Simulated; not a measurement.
# RbCl: why a crystal expands when it is heated

RbCl, cubic, space group Pm3̄m (No. 221). Phonons at six volumes (LDA) give the vibrational free energy that is added to the static energy. Triangles mark the minima; the curves are shifted so that they don't overlap.

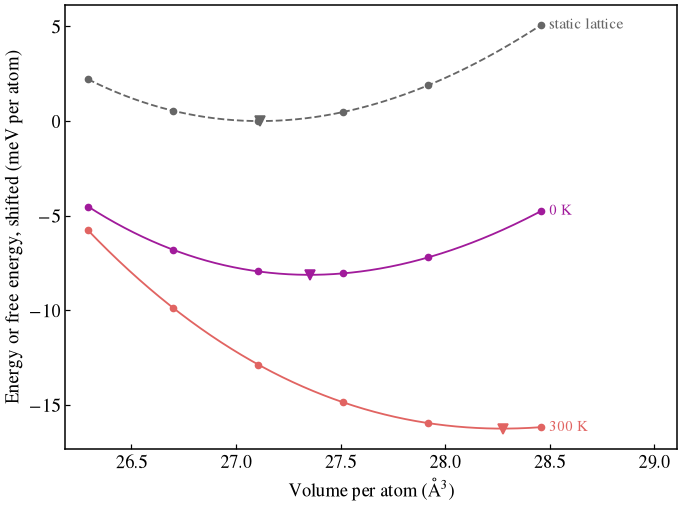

Zero-point vibrations alone move the best volume from 27.11 to 27.35 Å³ per atom, by 0.88 %. At 300 K the minimum lies at 28.28 Å³, 3.4 % above that at 0 K. Where phonons soften on expansion, a larger volume gains entropy, and with temperature that outweighs the elastic cost.

This is not the usual form of RbCl, which has the space group Fm3̄m.

Values given without a source come from calculations.

Cost of the run (DFPT phonons, LDA, RbCl, 2 atoms, k-mesh 8×8×8, cutoff 420 eV, q-mesh 4×4×4): 2 min of wall time on 2 threads of AMD EPYC 9R45 (Zen 5), shared host.
